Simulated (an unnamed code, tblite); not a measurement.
# The cluster C₄Na+: spin-state energies by level

Aim: set other spin states of the cluster C₄Na+ against its singlet, on many levels of theory.

Method: as each input shows; program: unnamed code, Gaussian basis.

Plan: triplet, relaxed (GFN1-xTB, GFN2-xTB, PBE0-D4/def2-TZVP, PBE-D4/def2-TZVP, r2SCAN-D4/def2-TZVP, BLYP-D4/def2-TZVP, LDA/def2-TZVP, B2PLYP/def2-TZVP, CAM-B3LYP-D4/def2-TZVP, HF/def2-TZVP, PBE+5HF/def2-TZVP, PBE+10HF/def2-TZVP, PBE+15HF/def2-TZVP, PBE+35HF/def2-TZVP, PBE+50HF/def2-TZVP, HF/STO-3G, CCSD(T)/def2-TZVPP, MP2/def2-TZVP, RPA/def2-TZVP); quintet, relaxed (GFN1-xTB, GFN2-xTB, PBE0-D4/def2-TZVP, PBE-D4/def2-TZVP, r2SCAN-D4/def2-TZVP, BLYP-D4/def2-TZVP, LDA/def2-TZVP, B2PLYP/def2-TZVP, CAM-B3LYP-D4/def2-TZVP, HF/def2-TZVP, PBE+5HF/def2-TZVP, PBE+10HF/def2-TZVP, PBE+15HF/def2-TZVP, PBE+35HF/def2-TZVP, PBE+50HF/def2-TZVP, HF/STO-3G, CCSD(T)/def2-TZVPP, MP2/def2-TZVP, RPA/def2-TZVP); broken-symmetry singlet, at the geometry of the singlet (PBE0-D4/def2-TZVP, PBE-D4/def2-TZVP, r2SCAN-D4/def2-TZVP); the singlet's energies come from earlier runs.

## 1. The structure

The geometry is that of the singlet, from an earlier relaxation (r2SCAN-D4/def2-SVP). At that level it is the lowest of the isomers that a small search found.

5 atoms, charge 1, spin multiplicity 1.

Atoms are counted from 1 here; the program's logs count them from 0.

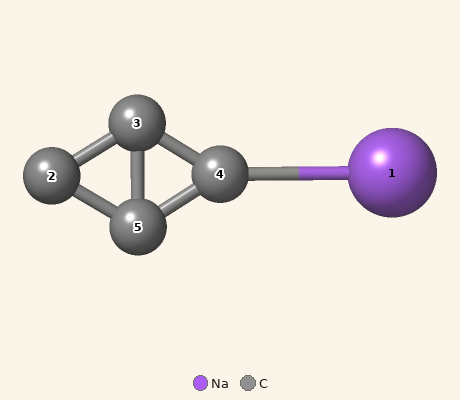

The geometry (sodium purple, carbon grey); atoms are numbered from 1 in the order of the file.

As a file:

```xyz
5
charge 1, multiplicity 1
Na    1.2510   -2.7081    0.1441
C    -0.8346    1.8046   -0.0928
C     0.3741    0.9812   -0.0487
C     0.1993   -0.4291    0.0185
C    -0.9898    0.3514   -0.0210
```

The ion is computed in the gas phase, without counter-ions or solvent.

## 2. Relaxing the triplet

in.yaml

```yaml
crystal:
  periodic: [false, false, false]
  atoms:
    - {symbol: Na, position_ang: [1.250984, -2.708118, 0.144123]}
    - {symbol: C, position_ang: [-0.834588, 1.804553, -0.092806]}
    - {symbol: C, position_ang: [0.374054, 0.981242, -0.048748]}
    - {symbol: C, position_ang: [0.199310, -0.429102, 0.018464]}
    - {symbol: C, position_ang: [-0.989761, 0.351425, -0.021033]}
basis:
  gaussian: {orbitals: def2-SVP}
total_charge: 1
magnetization: {spin_polarized: true, initial_magnetization: 2}
hamiltonian: {xc: r2scan, dispersion: d4}
scf: {omitted_lower_state_checks: [starts]}
output: {orbitals: {seedname: orbitals}}
relax: {f_tol: 0.02, max_steps: 100}
```

Run with:

```
> dft run in.yaml --threads 4 --pin off --events-out ev --progress --plain --max-ram 3916MiB
```

The program printed (excerpt; [...] marks lines left out):

```text
Functional definition: r2SCAN
  name "r2SCAN"
  cite "Furness, Kaplan, Ning, Perdew & Sun, J. Phys. Chem. Lett. 11, 8208 (2020) doi:10.1021/acs.jpclett.0c02405"
  cite "Furness, Kaplan, Ning, Perdew & Sun, J. Phys. Chem. Lett. 11, 9248 (2020) doi:10.1021/acs.jpclett.0c03077"
  parent r2scan
[...]
807 factors; their error is unknown
[...]
mean field -8540.93915018 eV, -313.8737245125 hartree, gradient 3.3e-5 eV, S^2 2.028070; 0 other end points of the search recorded, 0 dependent functions left out
[...]
reference -8540.93917288 eV, -313.8737253470 hartree; 18, 16 occupied and 53, 55 virtual orbitals, 807 factors
[...]
reference -8541.18445648 eV, -313.8827393529 hartree; 18, 16 occupied and 53, 55 virtual orbitals, 807 factors
Total energy: -8541.20605974 eV, -313.8835332582 hartree
Atom 0 at     1.220929    -2.641899     0.138622 Å, force     0.000759    -0.001465     0.000112 eV/Å
Atom 1 at    -0.798690     1.727797    -0.090702 Å, force    -0.001104     0.002172    -0.000361 eV/Å
Atom 2 at     0.371521     0.993478    -0.049475 Å, force     0.010958     0.007707    -0.000085 eV/Å
Atom 3 at     0.204142    -0.441203     0.023235 Å, force     0.001954    -0.005135    -0.000067 eV/Å
Atom 4 at    -0.997904     0.361828    -0.021679 Å, force    -0.012567    -0.003279     0.000400 eV/Å
Dipole moment:     0.576164    -1.246927     0.065380 e Å
Checks for a lower state left out: starts
```

Wall time 4.2 s (4 threads of AMD EPYC 9R45, shared host).

Along the way:

| step | energy from step 1 (eV) | largest force component (eV/Å) |
| --- | --- | --- |
| 1 | 0.0000 | 4.0438 |
| 2 | -0.1927 | 1.8869 |
| 3 | -0.2428 | 0.3755 |
| 4 | -0.2440 | 0.0898 |
| 5 | -0.2451 | 0.0570 |
| 6 | -0.2452 | 0.0126 |

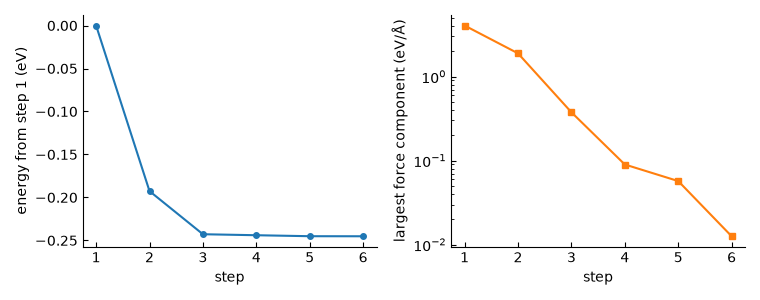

Energy and largest force along the relaxation.

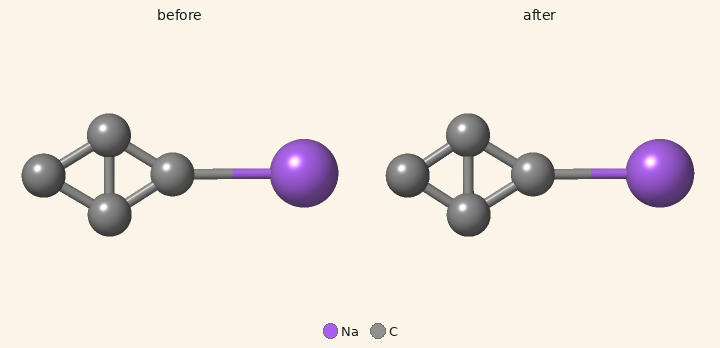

The geometry before (left) and after (right).

Distances of close pairs at the start and the end, largest changes first:

| bond | before (Å) | after (Å) | change (Å) |
| --- | --- | --- | --- |
| Na1–C4 | 2.513 | 2.427 | -0.086 |
| C2–C5 | 1.463 | 1.382 | -0.081 |
| C2–C3 | 1.463 | 1.382 | -0.081 |
| C3–C4 | 1.423 | 1.446 | +0.024 |
| C4–C5 | 1.423 | 1.446 | +0.023 |
| C3–C5 | 1.502 | 1.508 | +0.006 |

## 3. Triplet, first pass, PBE0-D4/def2-SVP

start.molden holds the orbitals of an earlier run on this state, given as this run's starting guess.

in.yaml

```yaml
crystal:
  periodic: [false, false, false]
  atoms:
    - {symbol: Na, position_ang: [1.220929, -2.641899, 0.138622]}
    - {symbol: C, position_ang: [-0.798690, 1.727797, -0.090702]}
    - {symbol: C, position_ang: [0.371521, 0.993478, -0.049475]}
    - {symbol: C, position_ang: [0.204142, -0.441203, 0.023235]}
    - {symbol: C, position_ang: [-0.997904, 0.361828, -0.021679]}
basis:
  gaussian: {orbitals: def2-SVP, initial_orbitals: start.molden}
total_charge: 1
magnetization: {spin_polarized: true, initial_magnetization: 2}
hamiltonian: {xc: pbe0, dispersion: d4}
output: {orbitals: {seedname: orbitals}}
```

Same command.

The program printed (excerpt; [...] marks lines left out):

```text
Functional definition: PBE0
  name "PBE0"
  cite "Adamo & Barone, J. Chem. Phys. 110, 6158 (1999) doi:10.1063/1.478522"
  cite "Perdew, Burke & Ernzerhof, Phys. Rev. Lett. 77, 3865 (1996) doi:10.1103/PhysRevLett.77.3865"
  parent pbe
[...]
723 factors; integrals over basis functions are off by at most 1.8e-3 eV
[...]
mean field -8536.41769692 eV, -313.7075641702 hartree, gradient 3.7e-5 eV, S^2 2.022742; 1 other end points of the search recorded, 0 dependent functions left out
reference -8536.41773573 eV, -313.7075655963 hartree; 18, 16 occupied and 53, 55 virtual orbitals, 723 factors
Total energy: -8536.49946899 eV, -313.7105692382 hartree
```

Wall time 0.55 s (4 threads of AMD EPYC 9R45, shared host).

HOMO -12.08 eV, LUMO -9.18 eV (over both spins); ⟨S²⟩ 2.023 (pure: 2.00).

## 4. Triplet, GFN1-xTB

Tight binding, by tblite at 300 K electronic temperature and without a spin-polarisation term:

```python
tblite.interface.Calculator('GFN1-xTB', numbers, positions, charge=1, uhf=2).singlepoint()
```

Energy -216.1467 eV.

## 5. Triplet, GFN2-xTB

Tight binding, by tblite at 300 K electronic temperature and without a spin-polarisation term:

```python
tblite.interface.Calculator('GFN2-xTB', numbers, positions, charge=1, uhf=2).singlepoint()
```

Energy -216.7215 eV.

## 6. Triplet, PBE0-D4/def2-TZVP

Edit in.yaml of step 3 so:

```diff
@@ -9,3 +9,3 @@
 basis:
-  gaussian: {orbitals: def2-SVP, initial_orbitals: start.molden}
+  gaussian: {orbitals: def2-TZVP, initial_orbitals: start.molden}
 total_charge: 1
@@ -13,2 +13,3 @@
 hamiltonian: {xc: pbe0, dispersion: d4}
+scf: {omitted_lower_state_checks: [starts]}
 output: {orbitals: {seedname: orbitals}}
```

Same command.

The program printed (excerpt; [...] marks lines left out):

```text
Functional definition: PBE0
  name "PBE0"
  cite "Adamo & Barone, J. Chem. Phys. 110, 6158 (1999) doi:10.1063/1.478522"
  cite "Perdew, Burke & Ernzerhof, Phys. Rev. Lett. 77, 3865 (1996) doi:10.1103/PhysRevLett.77.3865"
  parent pbe
[...]
1006 factors; their error is unknown
[...]
mean field -8542.52314035 eV, -313.9319350777 hartree, gradient 1.9e-5 eV, S^2 2.023495; 0 other end points of the search recorded, 0 dependent functions left out
reference -8542.52317162 eV, -313.9319362268 hartree; 18, 16 occupied and 138, 140 virtual orbitals, 1006 factors
Total energy: -8542.60490488 eV, -313.9349398686 hartree
Checks for a lower state left out: starts
```

Run time: 0.85 s. Hardware: 4 threads of AMD EPYC 9R45, shared host.

Report: HOMO -11.98 eV, LUMO -9.21 eV (over both spins); ⟨S²⟩ 2.023 (pure: 2.00).

## 7. Triplet, PBE-D4/def2-TZVP

Edit in.yaml of step 6 so:

```diff
@@ -12,3 +12,3 @@
 magnetization: {spin_polarized: true, initial_magnetization: 2}
-hamiltonian: {xc: pbe0, dispersion: d4}
+hamiltonian: {xc: pbe, dispersion: d4}
 scf: {omitted_lower_state_checks: [starts]}
```

The command is unchanged.

The program printed (excerpt; [...] marks lines left out):

```text
Functional definition: PBE
  name "PBE"
  cite "Perdew, Burke & Ernzerhof, Phys. Rev. Lett. 77, 3865 (1996) doi:10.1103/PhysRevLett.77.3865"
  parent pbe
[...]
997 factors; their error is unknown
[...]
mean field -8542.07390026 eV, -313.9154258090 hartree, gradient 1.3e-5 eV, S^2 2.011851; 0 other end points of the search recorded, 0 dependent functions left out
reference -8542.07394463 eV, -313.9154274396 hartree; 18, 16 occupied and 138, 140 virtual orbitals, 997 factors
Total energy: -8542.17165178 eV, -313.9190181111 hartree
Checks for a lower state left out: starts
```

Run time: 0.7 s. Hardware: 4 threads of AMD EPYC 9R45, shared host.

Report: HOMO -10.75 eV, LUMO -10.44 eV (over both spins); ⟨S²⟩ 2.012 (pure: 2.00).

## 8. Triplet, r2SCAN-D4/def2-TZVP

Edit in.yaml of step 7 so:

```diff
@@ -12,3 +12,3 @@
 magnetization: {spin_polarized: true, initial_magnetization: 2}
-hamiltonian: {xc: pbe, dispersion: d4}
+hamiltonian: {xc: r2scan, dispersion: d4}
 scf: {omitted_lower_state_checks: [starts]}
```

The command is unchanged.

The program printed (excerpt; [...] marks lines left out):

```text
Functional definition: r2SCAN
  name "r2SCAN"
  cite "Furness, Kaplan, Ning, Perdew & Sun, J. Phys. Chem. Lett. 11, 8208 (2020) doi:10.1021/acs.jpclett.0c02405"
  cite "Furness, Kaplan, Ning, Perdew & Sun, J. Phys. Chem. Lett. 11, 9248 (2020) doi:10.1021/acs.jpclett.0c03077"
  parent r2scan
[...]
997 factors; their error is unknown
[...]
mean field -8547.41731719 eV, -314.1117927592 hartree, gradient 1.8e-5 eV, S^2 2.028404; 0 other end points of the search recorded, 0 dependent functions left out
reference -8547.41733186 eV, -314.1117932982 hartree; 18, 16 occupied and 138, 140 virtual orbitals, 997 factors
Total energy: -8547.43893512 eV, -314.1125872035 hartree
Checks for a lower state left out: starts
```

Wall time 1.3 s (4 threads of AMD EPYC 9R45, shared host).

From the report: HOMO -11.18 eV, LUMO -9.69 eV (over both spins); ⟨S²⟩ 2.028 (pure: 2.00).

## 9. Triplet, BLYP-D4/def2-TZVP

Edit in.yaml of step 8 so:

```diff
@@ -12,3 +12,3 @@
 magnetization: {spin_polarized: true, initial_magnetization: 2}
-hamiltonian: {xc: r2scan, dispersion: d4}
+hamiltonian: {xc: {name: BLYP}, dispersion: d4}
 scf: {omitted_lower_state_checks: [starts]}
```

Same command.

The program printed (excerpt; [...] marks lines left out):

```text
Functional definition: BLYP
  name "BLYP"
  cite "Becke, Phys. Rev. A 38, 3098 (1988) doi:10.1103/PhysRevA.38.3098"
  cite "Lee, Yang & Parr, Phys. Rev. B 37, 785 (1988) doi:10.1103/PhysRevB.37.785"
[...]
997 factors; their error is unknown
[...]
mean field -8549.20861063 eV, -314.1776215790 hartree, gradient 2.6e-5 eV, S^2 2.010327; 0 other end points of the search recorded, 0 dependent functions left out
reference -8549.20893271 eV, -314.1776334150 hartree; 18, 16 occupied and 138, 140 virtual orbitals, 997 factors
Total energy: -8549.43019751 eV, -314.1857647465 hartree
Checks for a lower state left out: starts
```

Wall time 0.75 s (4 threads of AMD EPYC 9R45, shared host).

Report: HOMO -10.49 eV, LUMO -10.54 eV (over both spins; with the spin held, an empty level of the minority spin lies below the top filled one); ⟨S²⟩ 2.010 (pure: 2.00).

## 10. Triplet, LDA/def2-TZVP

Edit in.yaml of step 9 so:

```diff
@@ -12,3 +12,3 @@
 magnetization: {spin_polarized: true, initial_magnetization: 2}
-hamiltonian: {xc: {name: BLYP}, dispersion: d4}
+hamiltonian: {xc: lda}
 scf: {omitted_lower_state_checks: [starts]}
```

The command is unchanged.

The program printed (excerpt; [...] marks lines left out):

```text
Functional definition: SPW92
  name "SPW92"
  cite "Dirac, Proc. Camb. Phil. Soc. 26, 376 (1930) doi:10.1017/S0305004100016108"
  cite "Slater, Phys. Rev. 81, 385 (1951) doi:10.1103/PhysRev.81.385"
  cite "Perdew & Wang, Phys. Rev. B 45, 13244 (1992) doi:10.1103/PhysRevB.45.13244"
[...]
997 factors; their error is unknown
[...]
mean field -8488.88202648 eV, -311.9606605023 hartree, gradient 8.1e-6 eV, S^2 2.007410; 0 other end points of the search recorded, 0 dependent functions left out
reference -8488.88206482 eV, -311.9606619114 hartree; 18, 16 occupied and 138, 140 virtual orbitals, 997 factors
Total energy: -8488.88206482 eV, -311.9606619114 hartree
Checks for a lower state left out: starts
```

Run time: 0.4 s. Hardware: 4 threads of AMD EPYC 9R45, shared host.

Report: HOMO -10.81 eV, LUMO -10.84 eV (over both spins; with the spin held, an empty level of the minority spin lies below the top filled one); ⟨S²⟩ 2.007 (pure: 2.00).

## 11. Triplet, B2PLYP/def2-TZVP

Edit in.yaml of step 10 so:

```diff
@@ -12,4 +12,3 @@
 magnetization: {spin_polarized: true, initial_magnetization: 2}
-hamiltonian: {xc: lda}
+hamiltonian: {xc: {name: B2PLYP}}
 scf: {omitted_lower_state_checks: [starts]}
-output: {orbitals: {seedname: orbitals}}
```

Launched as before.

The program printed (excerpt; [...] marks lines left out):

```text
Functional definition: B2PLYP
  name "B2PLYP"
  cite "Grimme, J. Chem. Phys. 124, 034108 (2006) doi:10.1063/1.2148954"
  cite "Becke, Phys. Rev. A 38, 3098 (1988) doi:10.1103/PhysRevA.38.3098"
  cite "Lee, Yang & Parr, Phys. Rev. B 37, 785 (1988) doi:10.1103/PhysRevB.37.785"
[...]
1083 factors; integrals over basis functions are off by at most 1.3e-3 eV
[...]
mean field -8538.64629484 eV, -313.7894636329 hartree, gradient 1.8e-6 eV, S^2 2.040912; 0 other end points of the search recorded, 0 dependent functions left out
5 core orbitals not correlated: weight in the atoms' cores, before any rotation towards them, 1.000 or more for the frozen orbitals, at most 0.000 for the correlated occupied ones
reference -8538.64644130 eV, -313.7894690155 hartree; 13, 11 occupied and 138, 140 virtual orbitals, 1083 factors
second order -23.08746761 eV of doubles, -0.00000000 eV of singles
Total energy: -8544.88005756 eV, -314.0185501876 hartree
Checks for a lower state left out: starts
```

It took 1.2 s on 4 threads of AMD EPYC 9R45, shared host.

⟨S²⟩ 2.041 (pure: 2.00).

## 12. Triplet, CAM-B3LYP-D4/def2-TZVP

Edit in.yaml of step 11 so:

```diff
@@ -12,3 +12,4 @@
 magnetization: {spin_polarized: true, initial_magnetization: 2}
-hamiltonian: {xc: {name: B2PLYP}}
+hamiltonian: {xc: {name: CAM-B3LYP}, dispersion: d4}
 scf: {omitted_lower_state_checks: [starts]}
+output: {orbitals: {seedname: orbitals}}
```

Launched as before.

The program printed (excerpt; [...] marks lines left out):

```text
Functional definition: CAM-B3LYP
  name "CAM-B3LYP"
  cite "Yanai, Tew & Handy, Chem. Phys. Lett. 393, 51 (2004) doi:10.1016/j.cplett.2004.06.011"
  cite "Iikura, Tsuneda, Yanai & Hirao, J. Chem. Phys. 115, 3540 (2001) doi:10.1063/1.1383587"
  cite "Becke, Phys. Rev. A 38, 3098 (1988) doi:10.1103/PhysRevA.38.3098"
  cite "Lee, Yang & Parr, Phys. Rev. B 37, 785 (1988) doi:10.1103/PhysRevB.37.785"
[...]
997 factors; their error is unknown
283 factors; integrals over basis functions are off by at most 2.6e-5 eV
[...]
mean field -8547.40543035 eV, -314.1113559260 hartree, gradient 6.1e-6 eV, S^2 2.024445; 0 other end points of the search recorded, 0 dependent functions left out
reference -8547.40554403 eV, -314.1113601036 hartree; 18, 16 occupied and 138, 140 virtual orbitals, 997 factors
Total energy: -8547.48889899 eV, -314.1144233416 hartree
Checks for a lower state left out: starts
```

It took 1.2 s on 4 threads of AMD EPYC 9R45, shared host.

Report: HOMO -13.17 eV, LUMO -8.29 eV (over both spins); ⟨S²⟩ 2.024 (pure: 2.00).

## 13. Triplet, HF/def2-TZVP

Edit in.yaml of step 12 so:

```diff
@@ -12,3 +12,3 @@
 magnetization: {spin_polarized: true, initial_magnetization: 2}
-hamiltonian: {xc: {name: CAM-B3LYP}, dispersion: d4}
+hamiltonian: {xc: hf}
 scf: {omitted_lower_state_checks: [starts]}
```

The command is unchanged.

The program printed (excerpt; [...] marks lines left out):

```text
Functional definition: HF
  name "HF"
  cite "Fock, Z. Phys. 61, 126 (1930) doi:10.1007/BF01340294"
  parent pbe
[...]
1252 factors; their error is unknown
[...]
mean field -8514.17958833 eV, -312.8903287531 hartree, gradient 1.7e-5 eV, S^2 2.094700; 0 other end points of the search recorded, 0 dependent functions left out
reference -8514.17958833 eV, -312.8903287531 hartree; 18, 16 occupied and 138, 140 virtual orbitals, 1252 factors
Total energy: -8514.17958833 eV, -312.8903287531 hartree
Checks for a lower state left out: starts
```

It took 0.85 s on 4 threads of AMD EPYC 9R45, shared host.

From the report: HOMO -15.24 eV, LUMO -4.10 eV (over both spins); ⟨S²⟩ 2.095 (pure: 2.00).

## 14. Triplet, PBE+5HF/def2-TZVP

Edit in.yaml of step 13 so:

```diff
@@ -12,3 +12,3 @@
 magnetization: {spin_polarized: true, initial_magnetization: 2}
-hamiltonian: {xc: hf}
+hamiltonian: {xc: {text: "exchange = 0.95*pbe_x + 0.05*exact_x\ncorrelation = pbe_c"}}
 scf: {omitted_lower_state_checks: [starts]}
```

The command is unchanged.

The program printed (excerpt; [...] marks lines left out):

```text
Functional definition: unnamed
[...]
997 factors; their error is unknown
[...]
mean field -8542.14718461 eV, -313.9181189589 hartree, gradient 1.3e-5 eV, S^2 2.013879; 0 other end points of the search recorded, 0 dependent functions left out
reference -8542.14722611 eV, -313.9181204841 hartree; 18, 16 occupied and 138, 140 virtual orbitals, 997 factors
Total energy: -8542.14722611 eV, -313.9181204841 hartree
Checks for a lower state left out: starts
```

It took 0.85 s on 4 threads of AMD EPYC 9R45, shared host.

HOMO -10.99 eV, LUMO -10.20 eV (over both spins); ⟨S²⟩ 2.014 (pure: 2.00).

## 15. Triplet, PBE+10HF/def2-TZVP

Edit in.yaml of step 14 so:

```diff
@@ -12,3 +12,3 @@
 magnetization: {spin_polarized: true, initial_magnetization: 2}
-hamiltonian: {xc: {text: "exchange = 0.95*pbe_x + 0.05*exact_x\ncorrelation = pbe_c"}}
+hamiltonian: {xc: {text: "exchange = 0.90*pbe_x + 0.10*exact_x\ncorrelation = pbe_c"}}
 scf: {omitted_lower_state_checks: [starts]}
```

Same command.

The program printed (excerpt; [...] marks lines left out):

```text
Functional definition: unnamed
[...]
997 factors; their error is unknown
[...]
mean field -8542.22904402 eV, -313.9211272370 hartree, gradient 9.9e-6 eV, S^2 2.016067; 0 other end points of the search recorded, 0 dependent functions left out
reference -8542.22908280 eV, -313.9211286620 hartree; 18, 16 occupied and 138, 140 virtual orbitals, 997 factors
Total energy: -8542.22908280 eV, -313.9211286620 hartree
Checks for a lower state left out: starts
```

Run time: 0.8 s. Hardware: 4 threads of AMD EPYC 9R45, shared host.

Report: HOMO -11.23 eV, LUMO -9.96 eV (over both spins); ⟨S²⟩ 2.016 (pure: 2.00).

## 16. Triplet, PBE+15HF/def2-TZVP

Edit in.yaml of step 15 so:

```diff
@@ -12,3 +12,3 @@
 magnetization: {spin_polarized: true, initial_magnetization: 2}
-hamiltonian: {xc: {text: "exchange = 0.90*pbe_x + 0.10*exact_x\ncorrelation = pbe_c"}}
+hamiltonian: {xc: {text: "exchange = 0.85*pbe_x + 0.15*exact_x\ncorrelation = pbe_c"}}
 scf: {omitted_lower_state_checks: [starts]}
```

Same command.

The program printed (excerpt; [...] marks lines left out):

```text
Functional definition: unnamed
[...]
997 factors; their error is unknown
[...]
mean field -8542.31916796 eV, -313.9244392307 hartree, gradient 2.3e-5 eV, S^2 2.018406; 0 other end points of the search recorded, 0 dependent functions left out
reference -8542.31920413 eV, -313.9244405600 hartree; 18, 16 occupied and 138, 140 virtual orbitals, 997 factors
Total energy: -8542.31920413 eV, -313.9244405600 hartree
Checks for a lower state left out: starts
```

It took 0.8 s on 4 threads of AMD EPYC 9R45, shared host.

Report: HOMO -11.48 eV, LUMO -9.71 eV (over both spins); ⟨S²⟩ 2.018 (pure: 2.00).

## 17. Triplet, PBE+35HF/def2-TZVP

Edit in.yaml of step 16 so:

```diff
@@ -12,3 +12,3 @@
 magnetization: {spin_polarized: true, initial_magnetization: 2}
-hamiltonian: {xc: {text: "exchange = 0.85*pbe_x + 0.15*exact_x\ncorrelation = pbe_c"}}
+hamiltonian: {xc: {text: "exchange = 0.65*pbe_x + 0.35*exact_x\ncorrelation = pbe_c"}}
 scf: {omitted_lower_state_checks: [starts]}
```

Launched as before.

The program printed (excerpt; [...] marks lines left out):

```text
Functional definition: unnamed
[...]
1098 factors; their error is unknown
[...]
mean field -8542.75766536 eV, -313.9405537130 hartree, gradient 1.2e-5 eV, S^2 2.029071; 0 other end points of the search recorded, 0 dependent functions left out
reference -8542.75769205 eV, -313.9405546936 hartree; 18, 16 occupied and 138, 140 virtual orbitals, 1098 factors
Total energy: -8542.75769205 eV, -313.9405546936 hartree
Checks for a lower state left out: starts
```

Run time: 0.85 s. Hardware: 4 threads of AMD EPYC 9R45, shared host.

Report: HOMO -12.48 eV, LUMO -8.70 eV (over both spins); ⟨S²⟩ 2.029 (pure: 2.00).

## 18. Triplet, PBE+50HF/def2-TZVP

Edit in.yaml of step 17 so:

```diff
@@ -12,3 +12,3 @@
 magnetization: {spin_polarized: true, initial_magnetization: 2}
-hamiltonian: {xc: {text: "exchange = 0.65*pbe_x + 0.35*exact_x\ncorrelation = pbe_c"}}
+hamiltonian: {xc: {text: "exchange = 0.50*pbe_x + 0.50*exact_x\ncorrelation = pbe_c"}}
 scf: {omitted_lower_state_checks: [starts]}
```

Same command.

The program printed (excerpt; [...] marks lines left out):

```text
Functional definition: unnamed
[...]
1178 factors; their error is unknown
[...]
mean field -8543.16200031 eV, -313.9554127482 hartree, gradient 1.1e-5 eV, S^2 2.038209; 0 other end points of the search recorded, 0 dependent functions left out
reference -8543.16202049 eV, -313.9554134899 hartree; 18, 16 occupied and 138, 140 virtual orbitals, 1178 factors
Total energy: -8543.16202049 eV, -313.9554134899 hartree
Checks for a lower state left out: starts
```

It took 1 s on 4 threads of AMD EPYC 9R45, shared host.

Report: HOMO -13.26 eV, LUMO -7.94 eV (over both spins); ⟨S²⟩ 2.038 (pure: 2.00).

[end of part 1 of 3]
